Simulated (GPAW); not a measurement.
# How TiSe2 absorbs and reflects light

Aim: the dielectric function of TiSe2, and the optical constants that follow from it. The cell comes from an older database entry, whose edges can differ from later determinations, mostly by under a per cent.

Calculated with GPAW 26.7.0; DFT, PBE, plane-wave PAW (GPAW data sets), scalar-relativistic, RPA, optical limit.

## Step 1: Set-up

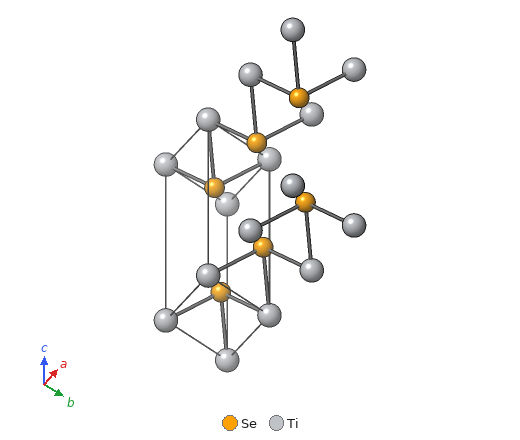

The cell as given, from a free direction (selenium orange, titanium light grey). 3×1×1 cells are drawn. Bonds to atoms that aren't drawn are left out. Some periodic images of atoms are drawn too.

## Step 2: Ground state

The self-consistent density comes first; it also tells whether there is a gap, which decides the occupations and the need for a Drude term.

This step: DFT, PBE, plane-wave PAW (GPAW data sets), scalar-relativistic, ground state (GPAW 26.7.0).

Contents of gs.py:

```python
from ase import Atoms
from ase.dft.bandgap import bandgap
from gpaw import GPAW, PW, FermiDirac

atoms = Atoms(['Se', 'Se', 'Ti'],
              cell=[[3.536000000000, 0.000000000000, 0.000000000000],
                    [-1.768000000000, 3.062265827800, 0.000000000000],
                    [0.000000000000, 0.000000000000, 6.004000000000]],
              scaled_positions=[[0.666666666700, 0.333333333300, 0.744800000000],
                                [0.333333333300, 0.666666666700, 0.255200000000],
                                [0.000000000000, 0.000000000000, 0.000000000000]],
              pbc=[True, True, True])
atoms.calc = GPAW(mode=PW(500), xc='PBE', kpts={'size': (9, 9, 4), 'gamma': True},
                  occupations=FermiDirac(0.05), maxiter=150, txt='gs.txt')
print('energy (eV)', atoms.get_potential_energy())
print('Fermi level (eV)', atoms.calc.get_fermi_level())
print('valence electrons', atoms.calc.get_number_of_electrons())
print('gap (eV)', bandgap(atoms.calc, output=None)[0])
print('direct gap (eV)', bandgap(atoms.calc, direct=True, output=None)[0])
atoms.calc.write('gs.gpw')
```

Command:

```sh
$ OMP_NUM_THREADS=1 python gs.py
```

Numbers of over 12 decimals in the logs are rounded to 6 here.

What it wrote:

```text
__  _  _
 | _ |_)|_||  |
 |__||  | ||/\| - 26.7.0

Versions:
  Python: 3.12.14
  ASE:    3.29.0
  Numpy:  2.5.5
  Scipy:  1.18.1
  Libxc:  7.0.0

Input parameters:
  mode=PW(ecut=500.0),
  kpts=MonkhorstPack(size=(9, 9, 4), gamma=True),
  maxiter=150,
  occupations=Occupations(name='fermi-dirac', width=0.05, fixmagmom=False),
  xc=XC(name='PBE')

Diagonalizing LCAO Hamiltonian
Converting LCAO to pw mode

            Se

         Se

       Ti

Atoms  # Å, Bohr magnetons
|   | symbol |         x |        y |        z |    initial magnetic moments |
| 0 |     Se |  1.768000 | 1.020755 | 4.471779 | ( 0.0000,  0.0000,  0.0000) |
| 1 |     Se | -0.000000 | 2.041511 | 1.532221 | ( 0.0000,  0.0000,  0.0000) |
| 2 |     Ti |  0.000000 | 0.000000 | 0.000000 | ( 0.0000,  0.0000,  0.0000) |

Unit cell  # Å
| periodic |         x |        y |        z |  lengths |     angles |
|      yes |  3.536000 | 0.000000 | 0.000000 | 3.536000 |  90.000000 |
|      yes | -1.768000 | 3.062266 | 0.000000 | 3.536000 |  90.000000 |
|      yes |  0.000000 | 0.000000 | 6.004000 | 6.004000 | 120.000000 |

Number of symmetries: 12
Symmetry operations  # r_c * U_cc + t_c -> r_c
|    | kind |            matrix            |
|  0 |  σ   |  1, 1, 0,  0,-1, 0,  0, 0, 1 |
|  1 |  S6  |  1, 1, 0, -1, 0, 0,  0, 0,-1 |
|  2 |  E   |  1, 0, 0,  0, 1, 0,  0, 0, 1 |
|  3 |  C2  |  1, 0, 0, -1,-1, 0,  0, 0,-1 |
|  4 |  C2  |  0, 1, 0,  1, 0, 0,  0, 0,-1 |
|  5 |  C3  |  0, 1, 0, -1,-1, 0,  0, 0, 1 |
|  6 |  S6  |  0,-1, 0,  1, 1, 0,  0, 0,-1 |
|  7 |  σ   |  0,-1, 0, -1, 0, 0,  0, 0, 1 |
|  8 |  σ   | -1, 0, 0,  1, 1, 0,  0, 0, 1 |
|  9 |  i   | -1, 0, 0,  0,-1, 0,  0, 0,-1 |
| 10 |  C3  | -1,-1, 0,  1, 0, 0,  0, 0, 1 |
| 11 |  C2  | -1,-1, 0,  0, 1, 0,  0, 0,-1 |

BZ-sampling:
  Number of BZ points: 324
  Number of IBZ points: 43

  Monkhorst-Pack size: [9, 9, 4]
  Monkhorst-Pack shift: [0.0, 0.0, 0.125]

K-points  # in reciprocal-cell coordinates
|     |                                coordinates |     weight |
|   0 | (  0.00000000,   0.00000000,   0.00000000) | 0.00308642 |
|   1 | (  0.00000000,   0.00000000,   0.25000000) | 0.00617284 |
|   2 | (  0.00000000,   0.00000000,   0.50000000) | 0.00308642 |
|   3 | (  0.11111111,   0.00000000,  -0.25000000) | 0.01851852 |
|   4 | (  0.11111111,   0.00000000,   0.00000000) | 0.01851852 |
|   5 | (  0.11111111,   0.00000000,   0.25000000) | 0.01851852 |
|   6 | (  0.11111111,   0.00000000,   0.50000000) | 0.01851852 |
|   7 | (  0.22222222,  -0.11111111,   0.00000000) | 0.01851852 |
|   8 | (  0.22222222,  -0.11111111,   0.25000000) | 0.03703704 |
|   9 | (  0.22222222,  -0.11111111,   0.50000000) | 0.01851852 |
| ... |                                            |            |
|  42 | (  0.44444444,   0.44444444,   0.50000000) | 0.01851852 |

Plane wave coefficients: 1672
Cutoff: 500.0 eV

Spin-components: 1 (collinear spins)
Bands:           19
Projectors:      16
Spin-degeneracy: 2
Datatype:        complex128

Parallelization:
  kpt:    1
  domain: 1
  band:   1

Density:
  Valence electrons: 24.0
  Components: 1
  Grid points: [20 20 32]
  Charge: 0.0  # |e|

Potential:
  Grid points: [20 20 32]

species:
  Se:
    name:    Selenium
    id:
    Z:       34.0
    valence: 6
    core:    28
    charge:  0.0  # [|e|]
    compensation charges:
      type: gauss
      rc: 0.27  # [Å]
      lmax: 2
    cutoffs:
      filter: 1.77  # [Å]
      core: 2.67  # [Å]
    projectors
    | kind |    occ | energy [eV] | rcut [Å] |
    |   4s |  2.000 |     -17.277 |    0.847 |
    |   4p |  4.000 |      -6.512 |    1.005 |
    |    s |        |       9.935 |    0.847 |
    |    p |        |      20.699 |    1.005 |
    |    d |        |       0.000 |    0.847 |

    Using partial waves for Se as LCAO basis

  Ti:
    name:    Titanium
    id:
    Z:       22.0
    valence: 12
    core:    10
    charge:  0.0  # [|e|]
    compensation charges:
      type: gauss
      rc: 0.38  # [Å]
      lmax: 2
    cutoffs:
      filter: 2.23  # [Å]
      core: 1.02  # [Å]
    projectors
    | kind |    occ | energy [eV] | rcut [Å] |
    |   3s |  2.000 |     -62.623 |    1.270 |
    |   4s |  2.000 |      -4.466 |    1.270 |
    |   3p |  6.000 |     -38.862 |    1.058 |
    |   4p |  0.000 |      -1.466 |    1.058 |
    |   3d |  2.000 |      -4.258 |    1.058 |
    |    d |        |      22.953 |    1.058 |

    Using partial waves for Ti as LCAO basis

Reference energy: -155431.078543  # eV

eigensolver:
  PPCG
  Converge bands: occupied
  niter=2

density mixing:
  MSR1-Mixer
  Pratt-step length: 0.05
  Maximum mixing coefficient: 0.75
  Old densities: 10
  SVD Regularization: 0.005
  Good broyden scale: 1.0
  Trust region scale: 1.0
  Backstep threshold: 4.0
  History deletion threshold: 6.0
  Fourier metric: weight=20.0, sigma=0.015

occupation numbers:
  Fermi-Dirac:
    width: 0.0500  # eV

poisson solver:
  ecut: 4000.0  # eV

xc functional:
  name: PBE with 2 nearest neighbor stencil

convergence criteria:
- Maximum [total energy] change in last 3 cyles: 0.0005 eV / valence electron
- Maximum integral of absolute [dens]ity change: 0.0001 electrons / valence electron
- Maximum integral of absolute [eigenst]ate change: 4e-08 eV^2 / valence electron
maximum number of iterations: 150

SCF iterations
|iter     |      energy | eigst |  dens |
|iter:   1||  -17.343327 | -0.08 |       |
|iter:   2||  -17.216066 | -2.29 | -1.14 |
|iter:   3||  -16.975748 | -1.83 | -1.20 |
|iter:   4||  -16.965509 | -2.51 | -1.50 |
|iter:   5||  -16.975437c| -2.97 | -1.83 |
|iter:   6||  -16.969506c| -3.56 | -2.08 |
|iter:   7||  -16.969522c| -5.15 | -3.05 |
|iter:   8||  -16.969528c| -6.10 | -3.48 |
|iter:   9||  -16.969528c| -7.39 | -4.24c|
|iter:  10||  -16.969528c| -7.89c| -4.92c|

Converged in 10 steps
SCF loop duration: 18.188 s (1.819 s/step)
Energy contributions relative to reference atoms: (reference = -155431.078543)

Energy contributions:
  Kinetic:          25.447556
  Coulomb:         -26.353281
  Zero:             -0.057511
  External:          0.000000
  Xc:              -16.002940
  Entropy:          -0.006704
  Spinorbit:         0.000000
  ----------------------------
  Free energy:     -16.972880
  Extrapolated:    -16.969528

dipole moment: (-5.637959, -9.765232, -19.146102)  # |e|*Ang

Fermi level: 6.357
Eigenvalues  # (at kpt = [0.000, 0.000, 0.000])
| band index |      eig [eV] | occ [0-2] |
|          0 |       -51.248 |     2.000 |
|          1 |       -27.481 |     2.000 |
|          2 |       -27.473 |     2.000 |
|          3 |       -27.473 |     2.000 |
|          4 |        -7.609 |     2.000 |
|          5 |        -6.179 |     2.000 |
|          6 |         0.993 |     2.000 |
|          7 |         4.029 |     2.000 |
|          8 |         4.029 |     2.000 |
|          9 |         6.518 |     0.077 |
|         10 |         6.809 |     0.000 |
|         11 |         6.809 |     0.000 |
|         12 |         6.809 |     0.000 |
|         13 |         6.809 |     0.000 |
|         14 |         7.002 |     0.000 |
|         15 |         9.666 |     0.000 |
|         16 |         9.666 |     0.000 |
|        ... |               |           |
|         18 |        12.189 |     0.000 |

No gap
No difference between direct/indirect transitions

--- standard output ---
energy (eV) -16.969528
Fermi level (eV) 6.357190
valence electrons 24.0
gap (eV) 0.0
direct gap (eV) 0.0
```

It took 20 s on 1 thread of Arm Neoverse V1, shared host; peak memory 0.17 GiB.

This step gave:

```
energy       : -16.97 eV
Fermi energy : 6.357 eV
electrons    : 24
```

There are states at the Fermi level within the smearing, so the occupations stay smeared and the carriers get a Drude term.

## Step 3: Bands for the response

At the fixed density, many empty bands are solved on the mesh of the response, since the spectrum sums over them.

This step: DFT, PBE, plane-wave PAW (GPAW data sets), scalar-relativistic, bands at fixed density (GPAW 26.7.0).

Contents of nscf.py:

```python
from ase.dft.bandgap import bandgap
from gpaw import GPAW, FermiDirac

calc = GPAW('gs.gpw').fixed_density(kpts={'size': (12, 12, 5), 'gamma': True}, nbands=49, convergence={'bands': 43},
                                    occupations=FermiDirac(0.05), txt='nscf.txt')
print('gap (eV)', bandgap(calc, output=None)[0])
print('direct gap (eV)', bandgap(calc, direct=True, output=None)[0])
print('top band over the Fermi level (eV)', min(calc.get_eigenvalues(kpt=k)[42] for k in range(len(calc.get_ibz_k_points()))) - calc.get_fermi_level())
calc.write('full.gpw', mode='all')
```

Command:

```sh
$ OMP_NUM_THREADS=1 python nscf.py
```

What it wrote:

```text
Diagonalizing LCAO Hamiltonian
Converting LCAO to pw mode
convergence criteria:
- Maximum integral of absolute [eigenst]ate change: 4e-08 eV^2 / valence electron
maximum number of iterations: 150

SCF iterations
|iter     |      energy | eigst |  dens |
|iter:   1||             | +3.44 |       |
|iter:   2||             | +2.09 |       |
|iter:   3||             | +1.14 |       |
|iter:   4||             | -0.03 |       |
|iter:   5||             | -1.01 |       |
|iter:   6||             | -1.95 |       |
|iter:   7||             | -2.71 |       |
|iter:   8||             | -3.58 |       |
|iter:   9||             | -4.36 |       |
|iter:  10||             | -5.22 |       |
|iter:  11||             | -5.95 |       |
|iter:  12||             | -6.74 |       |
|iter:  13||             | -7.36 |       |
|iter:  14||             | -7.87c|       |
SCF steps: 14
  __  _  _
 | _ |_)|_||  |
 |__||  | ||/\| - 26.7.0

Versions:
  Python: 3.12.14
  ASE:    3.29.0
  Numpy:  2.5.5
  Scipy:  1.18.1
  Libxc:  7.0.0

Input parameters:
  mode=PW(ecut=500.0),
  convergence={'bands': 43},
  gpts=array([20, 20, 32]),
  kpts=MonkhorstPack(size=(12, 12, 5), gamma=True),
  maxiter=150,
  nbands=49,
  occupations=Occupations(name='fermi-dirac', width=0.05, fixmagmom=False),
  parallel={},
  xc=XC(name='PBE')

--- standard output ---
gap (eV) 0.0
direct gap (eV) 0.0
top band over the Fermi level (eV) 25.939905
```

Run time: 1.9 min. Hardware: 1 thread; peak memory 0.29 GiB.

## Step 4: Dielectric function, RPA

Local fields let the induced charge screen the field inside the cell, which as a rule lowers ε, most along directions where the density is uneven.

This step: DFT, PBE, plane-wave PAW (GPAW data sets), scalar-relativistic, RPA, optical limit (GPAW 26.7.0).

Contents of df.py:

```python
from gpaw.response.df import DielectricFunction

df = DielectricFunction('full.gpw', frequencies={'type': 'nonlinear', 'domega0': 0.03, 'omega2': 8},
                        ecut=50,
                        eta=0.15,
                        nbands=43,
                        rate=0.05,
                        txt='df.txt')
for direction in ['x', 'z']:
    df.get_dielectric_function(xc='RPA', direction=direction, filename=f'df_{direction}.csv')
```

Command:

```sh
$ OMP_NUM_THREADS=1 python df.py
```

What it wrote:

```text
Using integrator: PointIntegrator
NonLinearFrequencyDescriptor(from 0.000 to 89.005 eV, 530 points)
Nonperiodic BCs:  [False False False]
Using integrator: PointIntegrator
NonLinearFrequencyDescriptor(from 0.000 to 89.005 eV, 530 points)
Nonperiodic BCs:  [False False False]
Using integrator: PointIntegrator

Calculating chi0 body with:
    Ground state adapter containing:
    Number of spins: 1
    Number of kpoints: 720
    Number of irreducible kpoints: 81
    Number of completely occupied states: 9
    Number of partially occupied states: 15

    Linear response parametrization:
    q_c: [0.0, 0.0, 0.0]
    Number of frequency points: 530
    Planewave cutoff: 50.0
    Number of bands: 43
    Number of planewaves: 43
    Broadening (eta): 0.15

Integrating chi0 body.

Symmetries of q_c:
    Direct symmetries (Uq -> q): 12
    Indirect symmetries (TUq -> q): 0
In total 12 allowed symmetries.

81 groups of equivalent kpoints. 88.75% reduction.

Integral kind: spectral function

Calculating chi0 optical extensions with:
    Ground state adapter containing:
    Number of spins: 1
    Number of kpoints: 720
    Number of irreducible kpoints: 81
    Number of completely occupied states: 9
    Number of partially occupied states: 15

    Linear response parametrization:
    Number of frequency points: 530
    Planewave cutoff: 50.0
    Number of bands: 43
    Number of planewaves: 43
    Broadening (eta): 0.15
Integrating chi0 head and wings.

Symmetries of q_c:
    Direct symmetries (Uq -> q): 12
    Indirect symmetries (TUq -> q): 0
In total 12 allowed symmetries.

81 groups of equivalent kpoints. 88.75% reduction.

Integral kind: spectral function wings

Calculating drude chi0 with:
    Number of frequency points:530
    Plasma frequency decay rate: 0.05 eV

    Ground state adapter containing:
    Number of spins: 1
    Number of kpoints: 720
    Number of irreducible kpoints: 81
    Number of completely occupied states: 9
    Number of partially occupied states: 15

Symmetries of q_c:
    Direct symmetries (Uq -> q): 12
    Indirect symmetries (TUq -> q): 0
In total 12 allowed symmetries.

81 groups of equivalent kpoints. 88.75% reduction.

Integral kind: intraband
Plasma frequency:
[[1.64+0.j 0.  +0.j 0.  +0.j]
 [0.  +0.j 1.64+0.j 0.  +0.j]
 [0.  +0.j 0.  +0.j 0.83-0.j]]
```

The job ended after 22 s (1 thread; peak memory 0.28 GiB).

The Im ε has structure finer than the step of the table below, so its rows give means over 1 eV, whole bins alone (the curve runs from 0.305 to 14.0 eV). Peaks (eV: height): E ∥ x 1.2: 25.8; E ∥ z 0.6: 4.85, 1.1: 5.71, 3.3: 5.31, 5.0: 5.33, 8.5: 7.02.

Sum at mesh points, not converged in k. Table of Im ε by photon energy; means over each step:

| photon energy (eV) | E ∥ x | E ∥ z |
| --- | --- | --- |
| 1 | 22.0 | 4.97 |
| 2 | 11.1 | 4.21 |
| 3 | 8.73 | 4.38 |
| 4 | 9.19 | 4.71 |
| 5 | 6.59 | 5.12 |
| 6 | 3.75 | 3.92 |
| 7 | 2.20 | 3.64 |
| 8 | 3.41 | 5.18 |
| 9 | 4.25 | 5.75 |
| 10 | 3.02 | 3.26 |
| 11 | 2.56 | 2.86 |
| 12 | 1.97 | 2.24 |
| 13 | 1.63 | 2.04 |

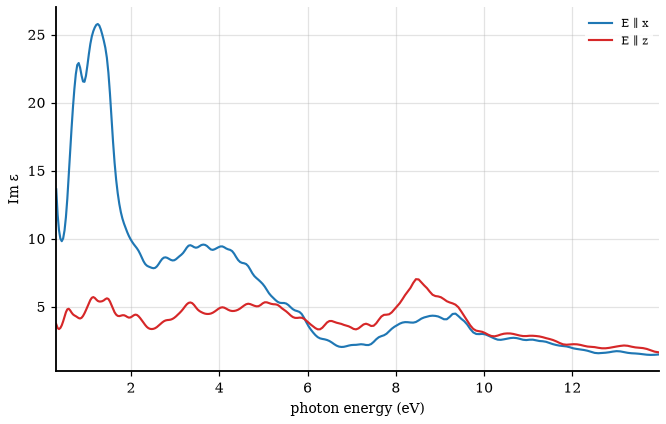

Im ε, plotted against photon energy.

Values under 1 per cm are given as 1; sum at mesh points, not converged in k. The absorption coefficient by photon energy:

| photon energy (eV) | E ∥ x (1/cm) | E ∥ z (1/cm) |
| --- | --- | --- |
| 1.01 | 2.4e5 | 81863 |
| 1.99 | 4.1e5 | 1.6e5 |
| 3.02 | 4.9e5 | 2.5e5 |
| 3.98 | 7.9e5 | 4.1e5 |
| 4.98 | 1.0e6 | 6.0e5 |
| 6.02 | 1.0e6 | 6.5e5 |
| 6.99 | 6.4e5 | 6.7e5 |
| 8.03 | 8.7e5 | 9.3e5 |
| 9.02 | 1.3e6 | 1.6e6 |
| 10.03 | 1.4e6 | 1.4e6 |
| 11.03 | 1.4e6 | 1.4e6 |
| 12.02 | 1.4e6 | 1.4e6 |
| 13.00 | 1.4e6 | 1.4e6 |

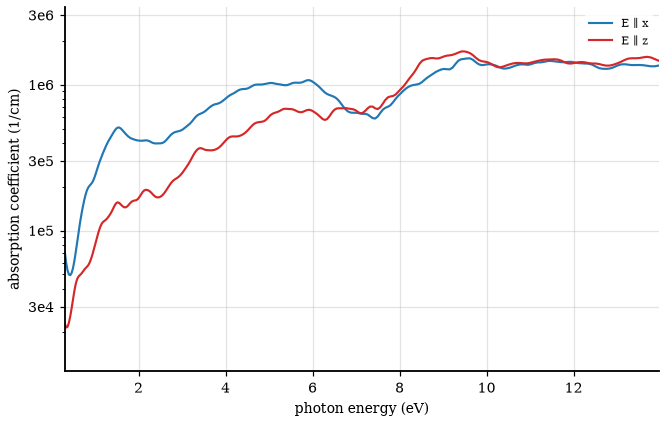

Absorption coefficient against photon energy.

Sum at mesh points, not converged in k. Im ε, E ∥ x against photon energy; read off at these points:

| photon energy (eV) | without local fields | with local fields |
| --- | --- | --- |
| 1.0 | 23.5 | 22.5 |
| 1.2 | 26.6 | 25.6 |
| 2.0 | 9.77 | 9.90 |
| 3.0 | 8.81 | 8.46 |
| 3.6 | 10.2 | 9.54 |
| 4.0 | 10.2 | 9.40 |
| 5.0 | 6.59 | 6.60 |
| 6.0 | 3.68 | 3.69 |
| 7.0 | 2.24 | 2.18 |
| 8.0 | 4.00 | 3.59 |
| 9.0 | 5.12 | 4.22 |
| 9.3 | 5.51 | 4.47 |
| 10.0 | 3.88 | 2.98 |
| 11.0 | 3.67 | 2.57 |
| 12.0 | 2.38 | 1.96 |
| 13.0 | 2.15 | 1.74 |

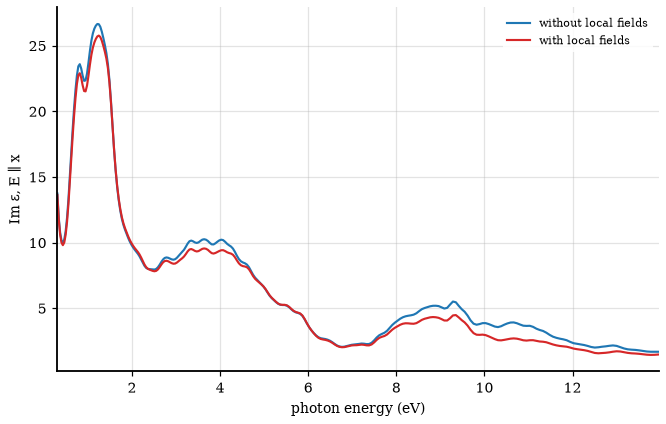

Im ε, E ∥ x against photon energy.

The reflectivity at normal incidence has structure finer than the step of the table below, so its rows give means over 0.5 eV, whole bins alone (the curve runs from 0.305 to 14.0 eV). Peaks (eV: height): E ∥ x 1.49: 55.2, 5.97: 41.3, 9.62: 34.1; E ∥ z 1.08: 29.4, 3.30: 25.5, 6.55: 19.9, 9.55: 38.1, 11.63: 29.1, 13.77: 27.8.

Sum at mesh points, not converged in k. Reflectivity at normal incidence against photon energy; means over each step:

| photon energy (eV) | E ∥ x (%) | E ∥ z (%) |
| --- | --- | --- |
| 1.0 | 51.7 | 28.5 |
| 1.5 | 53.0 | 26.0 |
| 2.0 | 39.6 | 23.4 |
| 2.5 | 32.8 | 21.7 |
| 3.0 | 33.8 | 23.9 |
| 3.5 | 36.4 | 23.8 |
| 4.0 | 38.1 | 23.3 |
| 4.5 | 40.3 | 23.7 |
| 5.0 | 40.5 | 24.4 |
| 5.5 | 38.2 | 23.1 |
| 6.0 | 39.3 | 19.7 |
| 6.5 | 27.8 | 19.0 |
| 7.0 | 15.5 | 18.1 |
| 7.5 | 13.7 | 19.5 |
| 8.0 | 18.9 | 23.7 |
| 8.5 | 22.6 | 31.3 |
| 9.0 | 26.5 | 33.6 |
| 9.5 | 32.2 | 36.9 |
| 10.0 | 30.0 | 31.1 |
| 10.5 | 26.7 | 26.6 |
| 11.0 | 27.5 | 26.9 |
| 11.5 | 29.2 | 28.6 |
| 12.0 | 29.1 | 26.3 |
| 12.5 | 27.1 | 24.8 |
| 13.0 | 24.4 | 23.0 |
| 13.5 | 25.2 | 26.3 |

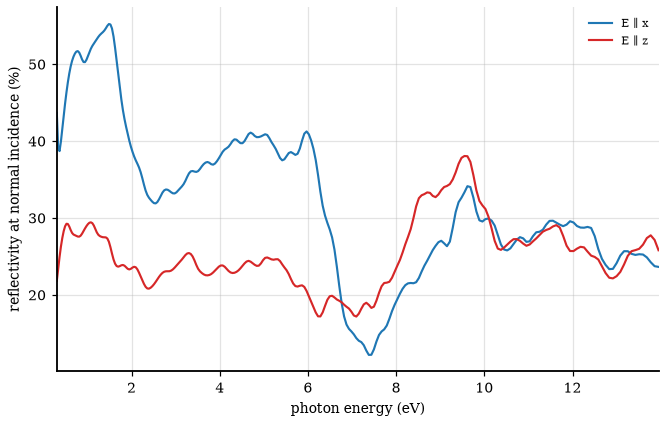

Reflectivity at normal incidence against photon energy.

The loss function −Im 1/ε at q → 0 has structure finer than the step of the table below, so its rows give means over 1 eV, whole bins alone (the curve runs from 0.305 to 14.0 eV). Peaks (eV: height): E ∥ x 6.8: 0.488; E ∥ z 6.1: 0.207.

Sum at mesh points, not converged in k. The loss function −Im 1/ε at q → 0 by energy loss; means over each step:

| energy loss (eV) | E ∥ x | E ∥ z |
| --- | --- | --- |
| 1 | 0.0286 | 0.0533 |
| 2 | 0.0911 | 0.0829 |
| 3 | 0.0940 | 0.0819 |
| 4 | 0.105 | 0.111 |
| 5 | 0.149 | 0.139 |
| 6 | 0.250 | 0.188 |
| 7 | 0.408 | 0.177 |
| 8 | 0.238 | 0.137 |
| 9 | 0.230 | 0.173 |
| 10 | 0.321 | 0.294 |
| 11 | 0.375 | 0.342 |
| 12 | 0.462 | 0.428 |
| 13 | 0.580 | 0.480 |

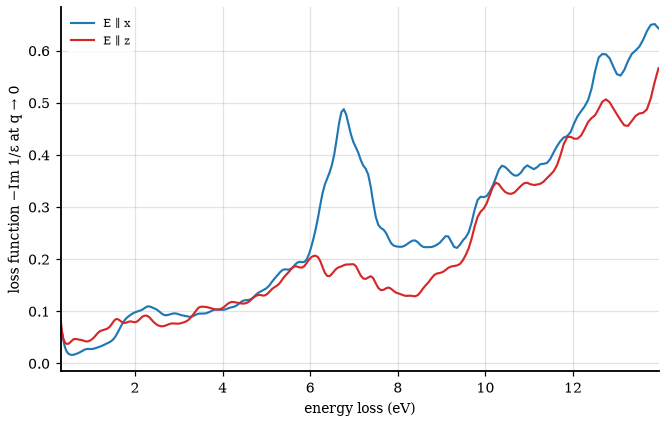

Loss function −Im 1/ε at q → 0 against energy loss.

Optical constants at common wavelengths, from n + ik = √ε:

| wavelength (nm) | n x | k x | R (%) x | 1/α x | n z | k z | R (%) z | 1/α z |
| --- | --- | --- | --- | --- | --- | --- | --- | --- |
| 1550 | 5.06 | 2.261 | 51.6 | 55 nm | 3.04 | 0.690 | 27.6 | 179 nm |
| 800 | 2.97 | 3.239 | 54.8 | 20 nm | 2.62 | 0.986 | 25.5 | 65 nm |
| 532 | 2.40 | 1.690 | 33.4 | 25 nm | 2.42 | 0.748 | 21.0 | 57 nm |
| 450 | 2.63 | 1.635 | 33.7 | 22 nm | 2.59 | 0.764 | 23.0 | 47 nm |
| 405 | 2.64 | 1.630 | 33.6 | 20 nm | 2.61 | 0.845 | 24.1 | 38 nm |
| 365 | 2.59 | 1.824 | 36.1 | 16 nm | 2.46 | 1.064 | 24.9 | 27 nm |
| 308 | 2.36 | 1.999 | 38.2 | 12 nm | 2.38 | 1.034 | 23.8 | 24 nm |

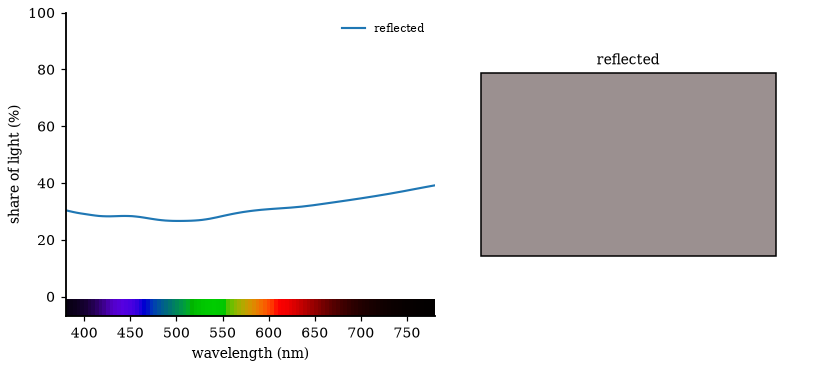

Light reflected across the visible range, with the colour that it makes of daylight (sRGB).

In reflection the computed colour is grey: x = 0.324, y = 0.329, luminous reflectivity 29 %.

## Step 5: Outcome

At this level (PBE, RPA) TiSe2 is a metal. The mesh is too coarse to trust the carriers' weight, the reflectivity or the colour to better than tens of per cent. In reflection the computed colour is grey: x = 0.324, y = 0.329, luminous reflectivity 29 %. The carriers' damping of 0.05 eV is typed, not computed; it shapes the response at the lowest energies. The run has no spin polarisation; magnetic order or correlation, untested here, could change the spectrum. In this version of GPAW the matrix elements of the optical limit are incomplete, which can lower ε − 1 by up to a tenth where first-row anions or d states rule, and shift it by more in d metals. GPAW's carrier term has the form −ωp²/(ω + i·rate)², which damps like twice the rate and fails at low energy, so the curves leave the lowest energies out. The sum runs over mesh points 0.21 Å⁻¹ apart with no interpolation, so peaks are partly noise of the mesh, and the Drude plasma energy, a sum over the Fermi surface, isn't converged.

[Machine, clock and banner lines and Python warnings are left out of the logs.]

[Logs are printed without paths, hosts, clocks, repeated set-up lines and the standing remarks that a program may print on its own settings, such as how far it seeks lower states.]

[Hosts, paths, dates, database ids (printed as entryN), source tags and the programs' standing remarks are cut or masked in the printed files.]
